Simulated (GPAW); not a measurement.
# How the atoms sit in ZnCu₂SnSe₄

ZnCu₂SnSe₄ (space group I4̄2m, No. 121); a = 5.597 Å and c = 11.172 Å. Cell and atoms were relaxed with LDA in GPAW.

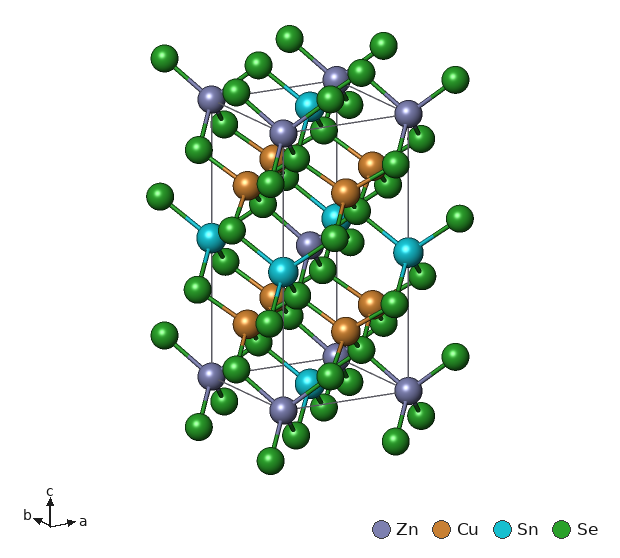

Thin lines mark the conventional cell. Atoms beyond the cell are drawn where they complete the neighbours of those inside.

## Exercises

1. By how many Se atoms is Zn surrounded, and in which shape?
2. By how many Se atoms is Cu surrounded, and in which shape?
3. By how many Se atoms is Sn surrounded, and in which shape?
4. And seen from Se: to which atoms is it bound?

## Answers

1. Four Se, at the corners of a distorted tetrahedron, 2.42 Å away.
2. Four Se, at the corners of a tetrahedron, 2.36 Å away.
3. Four Se, at the corners of a tetrahedron, 2.57 Å away.
4. To two Cu, one Sn and one Zn.

The relaxed cell's volume is 4.6 % smaller than the measured one.

The run (GPAW, relaxation, LDA, ZnCu2SnSe4, 8 atoms, k-mesh 7×7×7, cutoff 700 eV) took 7.4 min on 8 MPI ranks of Intel Xeon 6975P-C (Granite Rapids), shared host.
